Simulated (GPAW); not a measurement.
# XANES of SrNbO₃ at the Nb L₃ edge

SrNbO₃, cubic, space group Pm3̄m (No. 221); a = 4.070 Å. The nearest neighbours of the Nb atom in question are six O at 2.03 Å. GPAW gave the spectrum, with LDA and dipole transitions into the empty bands. One of the 20 atoms of the repeated cell carries a core hole, and the excited electron sits in the lowest empty state. Each line is drawn as a Gaussian of 1.66 eV full width that widens to 3.5 eV at 25 eV.

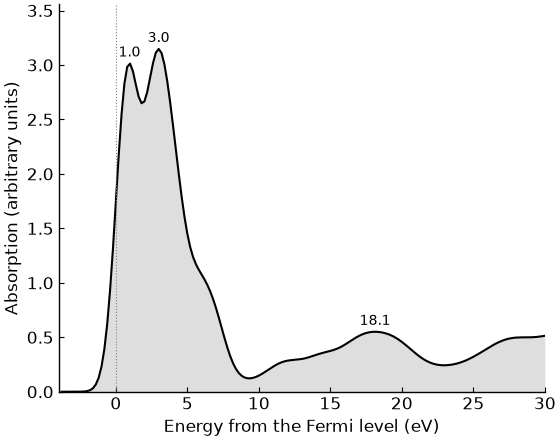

The curve peaks 3.0 eV above the Fermi level, with others at 1.0 eV and 18.1 eV (96 % and 17 % of its height). Half of the greatest height is reached at −0.1 eV. Only the L₃ part is shown: the L₂ edge isn't added. Only 7.0 Å part a hole from its images, so a larger cell could change the shape somewhat. The cell is a computed one, so distances may differ a little from measured ones.

What the underlying runs cost (GPAW, LDA, SrNbO3, cutoff 500 eV), all on 4 MPI ranks of Arm Neoverse V2, shared host:

| run | atoms | k-mesh | spectrum's k-mesh | empty bands | core hole | wall time |
| --- | --- | --- | --- | --- | --- | --- |
| SCF | 5 | 6×6×6 | – | – | – | 7.5 s |
| core-level spectrum | 20 | 4×4×4 | 4×4×4 | 183 | XCH | 3.1 min |
